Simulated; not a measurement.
# A scaling study of G0W0 on NaHO (P2_1/m), part 2 of 2

Aim: time one G0W0 calculation on NaHO (P2_1/m) in larger cells, without symmetry and on fewer threads.

G0W0 on LDA, plane waves, PAW. Known limits of the many-body steps: not at the basis limit; coarse k mesh.

So far. Step 7 (8 threads, 4×4×2 mesh): Against the run with 4×4×2 mesh, 64 empty bands, screening to 60 eV, the gap moves by +0.000 eV. Step 8 (12 atoms (1×2×1 cells), 4×2×2 mesh): The gap on the mesh goes from 2.93 eV to 5.53 eV, a correction of +2.60 eV. Between the two edge states, bare exchange in place of the xc potential would open the gap by 10.39 eV, and correlation takes back 7.78 eV.

### Step 9. 24 atoms (2×2×1 cells), 2×2×2 mesh

The input, input.yaml:

```yaml
crystal:
  lattice:
    - [6.7557856988, 0.0, 0.0]
    - [0.0, 6.7441272, 0.0]
    - [-1.5551686054, 0.0, 5.386956247]
  atoms:
    - { symbol: Na, position: [0.33334921, 0.125, 0.8209722822] }
    - { symbol: Na, position: [0.16665079, 0.375, 0.1790277178] }
    - { symbol: H, position: [0.4835092895, 0.125, 0.4216768019] }
    - { symbol: H, position: [0.0164907105, 0.375, 0.5783231981] }
    - { symbol: O, position: [0.0717200886, 0.375, 0.7586469951] }
    - { symbol: O, position: [0.4282799114, 0.125, 0.2413530049] }
    - { symbol: Na, position: [0.33334921, 0.625, 0.8209722822] }
    - { symbol: Na, position: [0.16665079, 0.875, 0.1790277178] }
    - { symbol: H, position: [0.4835092895, 0.625, 0.4216768019] }
    - { symbol: H, position: [0.0164907105, 0.875, 0.5783231981] }
    - { symbol: O, position: [0.0717200886, 0.875, 0.7586469951] }
    - { symbol: O, position: [0.4282799114, 0.625, 0.2413530049] }
    - { symbol: Na, position: [0.83334921, 0.125, 0.8209722822] }
    - { symbol: Na, position: [0.66665079, 0.375, 0.1790277178] }
    - { symbol: H, position: [0.9835092895, 0.125, 0.4216768019] }
    - { symbol: H, position: [0.5164907105, 0.375, 0.5783231981] }
    - { symbol: O, position: [0.5717200886, 0.375, 0.7586469951] }
    - { symbol: O, position: [0.9282799114, 0.125, 0.2413530049] }
    - { symbol: Na, position: [0.83334921, 0.625, 0.8209722822] }
    - { symbol: Na, position: [0.66665079, 0.875, 0.1790277178] }
    - { symbol: H, position: [0.9835092895, 0.625, 0.4216768019] }
    - { symbol: H, position: [0.5164907105, 0.875, 0.5783231981] }
    - { symbol: O, position: [0.5717200886, 0.875, 0.7586469951] }
    - { symbol: O, position: [0.9282799114, 0.625, 0.2413530049] }
kpoints:
  mp_grid: { grid: [2, 2, 2] }
hamiltonian:
  xc: lda
scf:
  occupations: { method: fixed }
gw:
  n_empty_bands: 256
  ecut_chi: 60.0
  qp_bands: [v1, c1]
  qp_kpoints: band_edges
  screening: { model: contour_deformation }
```

On the command line:

```sh
> dft run input.yaml --threads 16 --pin off --max-ram 36864MiB --backend cpu --events-out ev --progress --plain --runs-dir out
```

Numbers of over 12 decimals in the logs are rounded to 6 here.

Output:

```text
[...]
Crystal: 24 atoms, lattice volume = 245.440 Å³
Basis set: ecut = 420 eV, 4797 PW (Γ)
Bands: 88, of which v1, the nominal top of the filled ones, is band 64 counted from 1 (63 counted from 0)
Symmetry: 16 space group operations
[...]
k-points: 8
[...]
3    65      6.7922    -7.3052    -3.2733   -12.2780  0.8249     8.5522     8.4917  root
[...]
6    64      1.2412   -25.1479     4.6236   -19.2529  0.7568    -0.0702    -0.0302  root
     6    65      7.1127    -8.1765    -3.1522   -13.0513  0.8199     8.9009     8.8352  root
     7    64      1.2694   -25.2164     4.6497   -19.2884  0.7565    -0.0500    -0.0089  root
     7    65      7.4492    -7.7344    -3.2809   -12.7685  0.8179     9.2719     9.2024  root
[key lines of the parts left out:]
SCF converged after 7 iterations
Free energy (F): -16312.066071 eV
Fermi energy:    1.838055 eV
```

Elapsed: 19 s, on 16 threads of Arm Neoverse V2, shared host; peak memory 2.5 GiB.

Numbers from this step:

```yaml
bands_summed: 320
rpa_eps_infinity_on_this_mesh_eigenvalues: 2.317, 2.437, 2.652
plane_waves_in_the_screening_matrix: 273
g0w0_gap_on_the_mesh: 5.531 eV
k_of_the_valence_top: 0, 0, 0
k_of_the_conduction_bottom: 0, 0, 0
starting_gap_on_the_mesh: 2.927 eV
least_direct_g0w0_gap_on_the_computed_points: 5.531 eV
```

The gap on the mesh goes from 2.93 eV to 5.53 eV, a correction of +2.60 eV. Between the two edge states, bare exchange in place of the xc potential would open the gap by 10.39 eV, and correlation takes back 7.78 eV.

### Step 10. 48 atoms (2×2×2 cells), 2×2×1 mesh

The input, input.yaml:

```yaml
crystal:
  lattice:
    - [6.7557856988, 0.0, 0.0]
    - [0.0, 6.7441272, 0.0]
    - [-3.1103372108, 0.0, 10.773912494]
  atoms:
    - { symbol: Na, position: [0.33334921, 0.125, 0.4104861411] }
    - { symbol: Na, position: [0.16665079, 0.375, 0.0895138589] }
    - { symbol: H, position: [0.4835092895, 0.125, 0.210838401] }
    - { symbol: H, position: [0.0164907105, 0.375, 0.289161599] }
    - { symbol: O, position: [0.0717200886, 0.375, 0.3793234976] }
    - { symbol: O, position: [0.4282799114, 0.125, 0.1206765024] }
    - { symbol: Na, position: [0.33334921, 0.125, 0.9104861411] }
    - { symbol: Na, position: [0.16665079, 0.375, 0.5895138589] }
    - { symbol: H, position: [0.4835092895, 0.125, 0.710838401] }
    - { symbol: H, position: [0.0164907105, 0.375, 0.789161599] }
    - { symbol: O, position: [0.0717200886, 0.375, 0.8793234976] }
    - { symbol: O, position: [0.4282799114, 0.125, 0.6206765024] }
    - { symbol: Na, position: [0.33334921, 0.625, 0.4104861411] }
    - { symbol: Na, position: [0.16665079, 0.875, 0.0895138589] }
    - { symbol: H, position: [0.4835092895, 0.625, 0.210838401] }
    - { symbol: H, position: [0.0164907105, 0.875, 0.289161599] }
    - { symbol: O, position: [0.0717200886, 0.875, 0.3793234976] }
    - { symbol: O, position: [0.4282799114, 0.625, 0.1206765024] }
    - { symbol: Na, position: [0.33334921, 0.625, 0.9104861411] }
    - { symbol: Na, position: [0.16665079, 0.875, 0.5895138589] }
    - { symbol: H, position: [0.4835092895, 0.625, 0.710838401] }
    - { symbol: H, position: [0.0164907105, 0.875, 0.789161599] }
    - { symbol: O, position: [0.0717200886, 0.875, 0.8793234976] }
    - { symbol: O, position: [0.4282799114, 0.625, 0.6206765024] }
    - { symbol: Na, position: [0.83334921, 0.125, 0.4104861411] }
    - { symbol: Na, position: [0.66665079, 0.375, 0.0895138589] }
    - { symbol: H, position: [0.9835092895, 0.125, 0.210838401] }
    - { symbol: H, position: [0.5164907105, 0.375, 0.289161599] }
    - { symbol: O, position: [0.5717200886, 0.375, 0.3793234976] }
    - { symbol: O, position: [0.9282799114, 0.125, 0.1206765024] }
    - { symbol: Na, position: [0.83334921, 0.125, 0.9104861411] }
    - { symbol: Na, position: [0.66665079, 0.375, 0.5895138589] }
    - { symbol: H, position: [0.9835092895, 0.125, 0.710838401] }
    - { symbol: H, position: [0.5164907105, 0.375, 0.789161599] }
    - { symbol: O, position: [0.5717200886, 0.375, 0.8793234976] }
    - { symbol: O, position: [0.9282799114, 0.125, 0.6206765024] }
    - { symbol: Na, position: [0.83334921, 0.625, 0.4104861411] }
    - { symbol: Na, position: [0.66665079, 0.875, 0.0895138589] }
    - { symbol: H, position: [0.9835092895, 0.625, 0.210838401] }
    - { symbol: H, position: [0.5164907105, 0.875, 0.289161599] }
    - { symbol: O, position: [0.5717200886, 0.875, 0.3793234976] }
    - { symbol: O, position: [0.9282799114, 0.625, 0.1206765024] }
    - { symbol: Na, position: [0.83334921, 0.625, 0.9104861411] }
    - { symbol: Na, position: [0.66665079, 0.875, 0.5895138589] }
    - { symbol: H, position: [0.9835092895, 0.625, 0.710838401] }
    - { symbol: H, position: [0.5164907105, 0.875, 0.789161599] }
    - { symbol: O, position: [0.5717200886, 0.875, 0.8793234976] }
    - { symbol: O, position: [0.9282799114, 0.625, 0.6206765024] }
kpoints:
  mp_grid: { grid: [2, 2, 1] }
hamiltonian:
  xc: lda
scf:
  occupations: { method: fixed }
gw:
  n_empty_bands: 512
  ecut_chi: 60.0
  qp_bands: [v1, c1]
  qp_kpoints: band_edges
  screening: { model: contour_deformation }
```

Output:

```text
[...]
Crystal: 48 atoms, lattice volume = 490.880 Å³
Basis set: ecut = 420 eV, 9589 PW (Γ)
Bands: 176, of which v1, the nominal top of the filled ones, is band 128 counted from 1 (127 counted from 0)
Symmetry: 32 space group operations
[...]
k-points: 4
[...]
1   128      1.7534   -26.0037     4.6840   -20.1151  0.7593     0.5156     0.5488  root
     1   129      6.1546    -8.1220    -2.9828   -12.6960  0.8275     7.7934     7.7458  root
     2   128      1.7924   -25.9819     4.6188   -20.2060  0.7608     0.6058     0.6353  root
     2   129      6.1556    -7.9922    -3.0909   -12.7186  0.8286     7.8408     7.7911  root
     3   128      1.2694   -25.2165     4.6494   -19.2884  0.7565    -0.0504    -0.0093  root
     3   129      7.1127    -8.1765    -3.1525   -13.0512  0.8199     8.9006     8.8349  root
[key lines of the parts left out:]
SCF converged after 8 iterations
Free energy (F): -32624.132147 eV
Fermi energy:    1.837995 eV
```

It took 59 s on 16 threads; peak memory 5.4 GiB.

Numbers from this step:

```yaml
bands_summed: 640
rpa_eps_infinity_on_this_mesh_eigenvalues: 2.317, 2.437, 2.652
plane_waves_in_the_screening_matrix: 531
g0w0_gap_on_the_mesh: 5.531 eV
k_of_the_valence_top: 0, 0, 0
k_of_the_conduction_bottom: 0, 0, 0
starting_gap_on_the_mesh: 2.927 eV
least_direct_g0w0_gap_on_the_computed_points: 5.531 eV
```

The gap on the mesh goes from 2.93 eV to 5.53 eV, a correction of +2.60 eV. Between the two edge states, bare exchange in place of the xc potential would open the gap by 10.39 eV, and correlation takes back 7.78 eV.

### Step 11. 96 atoms (2×4×2 cells), 2×1×1 mesh

The input, input.yaml:

```yaml
crystal:
  lattice:
    - [6.7557856988, 0.0, 0.0]
    - [0.0, 13.4882544, 0.0]
    - [-3.1103372108, 0.0, 10.773912494]
  atoms:
    - { symbol: Na, position: [0.33334921, 0.0625, 0.4104861411] }
    - { symbol: Na, position: [0.16665079, 0.1875, 0.0895138589] }
    - { symbol: H, position: [0.4835092895, 0.0625, 0.210838401] }
    - { symbol: H, position: [0.0164907105, 0.1875, 0.289161599] }
    - { symbol: O, position: [0.0717200886, 0.1875, 0.3793234976] }
    - { symbol: O, position: [0.4282799114, 0.0625, 0.1206765024] }
    - { symbol: Na, position: [0.33334921, 0.0625, 0.9104861411] }
    - { symbol: Na, position: [0.16665079, 0.1875, 0.5895138589] }
    - { symbol: H, position: [0.4835092895, 0.0625, 0.710838401] }
    - { symbol: H, position: [0.0164907105, 0.1875, 0.789161599] }
    - { symbol: O, position: [0.0717200886, 0.1875, 0.8793234976] }
    - { symbol: O, position: [0.4282799114, 0.0625, 0.6206765024] }
    - { symbol: Na, position: [0.33334921, 0.3125, 0.4104861411] }
    - { symbol: Na, position: [0.16665079, 0.4375, 0.0895138589] }
    - { symbol: H, position: [0.4835092895, 0.3125, 0.210838401] }
    - { symbol: H, position: [0.0164907105, 0.4375, 0.289161599] }
    - { symbol: O, position: [0.0717200886, 0.4375, 0.3793234976] }
    - { symbol: O, position: [0.4282799114, 0.3125, 0.1206765024] }
    - { symbol: Na, position: [0.33334921, 0.3125, 0.9104861411] }
    - { symbol: Na, position: [0.16665079, 0.4375, 0.5895138589] }
    - { symbol: H, position: [0.4835092895, 0.3125, 0.710838401] }
    - { symbol: H, position: [0.0164907105, 0.4375, 0.789161599] }
    - { symbol: O, position: [0.0717200886, 0.4375, 0.8793234976] }
    - { symbol: O, position: [0.4282799114, 0.3125, 0.6206765024] }
    - { symbol: Na, position: [0.33334921, 0.5625, 0.4104861411] }
    - { symbol: Na, position: [0.16665079, 0.6875, 0.0895138589] }
    - { symbol: H, position: [0.4835092895, 0.5625, 0.210838401] }
    - { symbol: H, position: [0.0164907105, 0.6875, 0.289161599] }
    - { symbol: O, position: [0.0717200886, 0.6875, 0.3793234976] }
    - { symbol: O, position: [0.4282799114, 0.5625, 0.1206765024] }
[... 60 atom lines left out ...]
    - { symbol: Na, position: [0.83334921, 0.8125, 0.9104861411] }
    - { symbol: Na, position: [0.66665079, 0.9375, 0.5895138589] }
    - { symbol: H, position: [0.9835092895, 0.8125, 0.710838401] }
    - { symbol: H, position: [0.5164907105, 0.9375, 0.789161599] }
    - { symbol: O, position: [0.5717200886, 0.9375, 0.8793234976] }
    - { symbol: O, position: [0.9282799114, 0.8125, 0.6206765024] }
kpoints:
  mp_grid: { grid: [2, 1, 1] }
hamiltonian:
  xc: lda
scf:
  occupations: { method: fixed }
gw:
  n_empty_bands: 1024
  ecut_chi: 60.0
  qp_bands: [v1, c1]
  qp_kpoints: band_edges
  screening: { model: contour_deformation }
```

Output:

```text
[...]
Crystal: 96 atoms, lattice volume = 981.759 Å³
Basis set: ecut = 420 eV, 19191 PW (Γ)
Bands: 352, of which v1, the nominal top of the filled ones, is band 256 counted from 1 (255 counted from 0)
Symmetry: 64 space group operations
[...]
k-points: 2
[...]
k-point 1: bands = [... 252 lower, 1.7079, 1.7079, 1.7924, 1.7924, 6.1556, 6.1556, 6.6674, 6.6674, ... 92 higher]
[...]
0   256      1.8380   -26.0594     4.5962   -20.3170  0.7616     0.6633     0.6918  root
     0   257      4.7646    -6.3592    -3.1872   -11.0048  0.8434     6.2568     6.2230  root
     1   256      1.7924   -25.9819     4.6186   -20.2059  0.7608     0.6056     0.6351  root
     1   257      6.1556    -7.9922    -3.0909   -12.7186  0.8286     7.8408     7.7911  root
[key lines of the parts left out:]
SCF converged after 8 iterations
Free energy (F): -65248.264293 eV
Fermi energy:    1.837995 eV
```

The job ended after 3.8 min (16 threads; peak memory 12 GiB).

Numbers from this step:

```
bands summed                                 : 1280
RPA ε∞ on this mesh (eigenvalues)            : 2.317, 2.437, 2.652
plane waves in the screening matrix          : 1055
G0W0 gap on the mesh                         : 5.531 eV
k of the valence top                         : 0, 0, 0
k of the conduction bottom                   : 0, 0, 0
starting gap on the mesh                     : 2.927 eV
least direct G0W0 gap on the computed points : 5.531 eV
```

The gap on the mesh goes from 2.93 eV to 5.53 eV, a correction of +2.60 eV. Between the two edge states, bare exchange in place of the xc potential would open the gap by 10.39 eV, and correlation takes back 7.78 eV.

### Step 12. 192 atoms (4×4×2 cells), 1×1×1 mesh

The input, input.yaml:

```yaml
crystal:
  lattice:
    - [13.5115713976, 0.0, 0.0]
    - [0.0, 13.4882544, 0.0]
    - [-3.1103372108, 0.0, 10.773912494]
  atoms:
    - { symbol: Na, position: [0.166674605, 0.0625, 0.4104861411] }
    - { symbol: Na, position: [0.083325395, 0.1875, 0.0895138589] }
    - { symbol: H, position: [0.2417546448, 0.0625, 0.210838401] }
    - { symbol: H, position: [0.0082453552, 0.1875, 0.289161599] }
    - { symbol: O, position: [0.0358600443, 0.1875, 0.3793234976] }
    - { symbol: O, position: [0.2141399557, 0.0625, 0.1206765024] }
    - { symbol: Na, position: [0.166674605, 0.0625, 0.9104861411] }
    - { symbol: Na, position: [0.083325395, 0.1875, 0.5895138589] }
    - { symbol: H, position: [0.2417546448, 0.0625, 0.710838401] }
    - { symbol: H, position: [0.0082453552, 0.1875, 0.789161599] }
    - { symbol: O, position: [0.0358600443, 0.1875, 0.8793234976] }
    - { symbol: O, position: [0.2141399557, 0.0625, 0.6206765024] }
    - { symbol: Na, position: [0.166674605, 0.3125, 0.4104861411] }
    - { symbol: Na, position: [0.083325395, 0.4375, 0.0895138589] }
    - { symbol: H, position: [0.2417546448, 0.3125, 0.210838401] }
    - { symbol: H, position: [0.0082453552, 0.4375, 0.289161599] }
    - { symbol: O, position: [0.0358600443, 0.4375, 0.3793234976] }
    - { symbol: O, position: [0.2141399557, 0.3125, 0.1206765024] }
    - { symbol: Na, position: [0.166674605, 0.3125, 0.9104861411] }
    - { symbol: Na, position: [0.083325395, 0.4375, 0.5895138589] }
    - { symbol: H, position: [0.2417546448, 0.3125, 0.710838401] }
    - { symbol: H, position: [0.0082453552, 0.4375, 0.789161599] }
    - { symbol: O, position: [0.0358600443, 0.4375, 0.8793234976] }
    - { symbol: O, position: [0.2141399557, 0.3125, 0.6206765024] }
    - { symbol: Na, position: [0.166674605, 0.5625, 0.4104861411] }
    - { symbol: Na, position: [0.083325395, 0.6875, 0.0895138589] }
    - { symbol: H, position: [0.2417546448, 0.5625, 0.210838401] }
    - { symbol: H, position: [0.0082453552, 0.6875, 0.289161599] }
    - { symbol: O, position: [0.0358600443, 0.6875, 0.3793234976] }
    - { symbol: O, position: [0.2141399557, 0.5625, 0.1206765024] }
[... 156 atom lines left out ...]
    - { symbol: Na, position: [0.916674605, 0.8125, 0.9104861411] }
    - { symbol: Na, position: [0.833325395, 0.9375, 0.5895138589] }
    - { symbol: H, position: [0.9917546448, 0.8125, 0.710838401] }
    - { symbol: H, position: [0.7582453552, 0.9375, 0.789161599] }
    - { symbol: O, position: [0.7858600443, 0.9375, 0.8793234976] }
    - { symbol: O, position: [0.9641399557, 0.8125, 0.6206765024] }
kpoints:
  mp_grid: { grid: [1, 1, 1] }
hamiltonian:
  xc: lda
scf:
  occupations: { method: fixed }
gw:
  n_empty_bands: 2048
  ecut_chi: 60.0
  qp_bands: [v1, c1]
  qp_kpoints: band_edges
  screening: { model: contour_deformation }
```

Output:

```text
[...]
Crystal: 192 atoms, lattice volume = 1963.519 Å³
Basis set: ecut = 420 eV, 38367 PW (Γ)
Bands: 704, of which v1, the nominal top of the filled ones, is band 512 counted from 1 (511 counted from 0)
Symmetry: 128 space group operations
[...]
k-points: 1
[...]
--- Band table (eV) ---
  k-point 0: bands = [... 508 lower, 1.7924, 1.7924, 1.8034, 1.8380, 4.7646, 5.9915, 6.1546, 6.1546, ... 188 higher]
[...]
gw.qp_kpoints: band_edges: 1 of 1 stored k-point solved, in 1 pass; an edge of the gap read off the rows below is read off those points alone
[...]
0   512      1.8380   -26.0594     4.5963   -20.3170  0.7616     0.6633     0.6918  root
     0   513      4.7646    -6.3592    -3.1873   -11.0048  0.8434     6.2567     6.2229  root
[key lines of the parts left out:]
SCF converged after 8 iterations
Free energy (F): -130496.528586 eV
Fermi energy:    1.837996 eV
```

Run time: 10 min. Hardware: 16 threads; peak memory 21 GiB; 2.6 h of CPU time.

Numbers from this step:

```
bands summed                                 : 2560
RPA ε∞ on this mesh (eigenvalues)            : 2.317, 2.437, 2.652
plane waves in the screening matrix          : 2077
G0W0 gap on the mesh                         : 5.531 eV
k of the valence top                         : 0, 0, 0
k of the conduction bottom                   : 0, 0, 0
starting gap on the mesh                     : 2.927 eV
least direct G0W0 gap on the computed points : 5.531 eV
```

The gap on the mesh goes from 2.93 eV to 5.53 eV, a correction of +2.60 eV. Between the two edge states, bare exchange in place of the xc potential would open the gap by 10.39 eV, and correlation takes back 7.78 eV.

### Step 13. The runs together

A supercell on the folded mesh samples the same points as the primitive cell, so the gap should stay. Times are wall times on shared hardware, named with each run.

```csv
run,mesh,irreducible k,bands,screening plane waves,threads,gap (eV),time,CPU time,host memory (GiB)
6 atoms (1×1×1 cells),4×4×2,18,80,69,16,5.531,2.7 s,27 s,0.54
no symmetry,4×4×2,20,80,69,16,5.531,4.1 s,44 s,0.74
1 thread,4×4×2,18,80,69,1,5.531,19 s,19 s,0.30
2 threads,4×4×2,18,80,69,2,5.531,11 s,20 s,0.3
4 threads,4×4×2,18,80,69,4,5.531,5.9 s,21 s,0.33
8 threads,4×4×2,18,80,69,8,5.531,3.8 s,23 s,0.40
12 atoms (1×2×1 cells),4×2×2,12,160,137,16,5.531,6.9 s,82 s,1.1
24 atoms (2×2×1 cells),2×2×2,8,320,273,16,5.531,19 s,4.5 min,2.5
48 atoms (2×2×2 cells),2×2×1,4,640,531,16,5.531,59 s,13 min,5.4
96 atoms (2×4×2 cells),2×1×1,2,1280,1055,16,5.531,3.8 min,44 min,12
192 atoms (4×4×2 cells),1×1×1,1,2560,2077,16,5.531,10 min,2.6 h,21
```

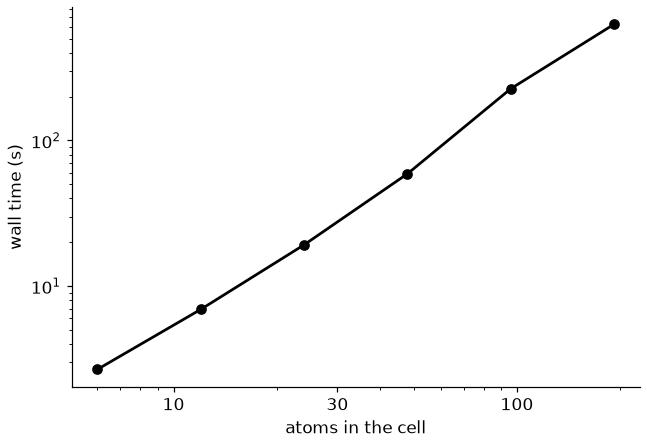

Wall time against the size of the cell.

### Step 14. Results

- 6 atoms (1×1×1 cells): 2.7 s, gap 5.53 eV
- no symmetry: 4.1 s, gap 5.53 eV
- 1 thread: 19 s, gap 5.53 eV
- 2 threads: 11 s, gap 5.53 eV
- 4 threads: 5.9 s, gap 5.53 eV
- 8 threads: 3.8 s, gap 5.53 eV
- 12 atoms (1×2×1 cells): 6.9 s, gap 5.53 eV
- 24 atoms (2×2×1 cells): 19 s, gap 5.53 eV
- 48 atoms (2×2×2 cells): 59 s, gap 5.53 eV
- 96 atoms (2×4×2 cells): 3.8 min, gap 5.53 eV
- 192 atoms (4×4×2 cells): 10 min, gap 5.53 eV

From 6 to 192 atoms the gap stays within 0.000 eV, while the time grows 235-fold. Over the last step it grows as about the power 1.5 of the size; fewer k points offset part of the fourth-power cost of the screening. Without symmetry the mesh holds 20 points in place of 18, the time changes by less than twofold and the gap changes by +0.000 eV. Going from 1 to 16 threads speeds the run 7.0-fold, an efficiency of about 44 %. The host was shared, so single times are good to a factor of about two.

[Paths, hosts, dates, memory and timing lines, banners, echoed tables and standing remarks are left out of the program output.]

[Logs are printed without paths, hosts, clocks, repeated set-up lines and the standing remarks that a program may print on its own settings, such as how far it seeks lower states.]

[Runs of the session that timed out or met a known fault of the program may be left out.]

[Cells called generated may have been cut or substituted from an entry of the Crystallography Open Database or the Materials Project.]

[Hosts, paths, dates, database ids (printed as entryN), source tags and the programs' standing remarks are cut or masked in the printed files.]
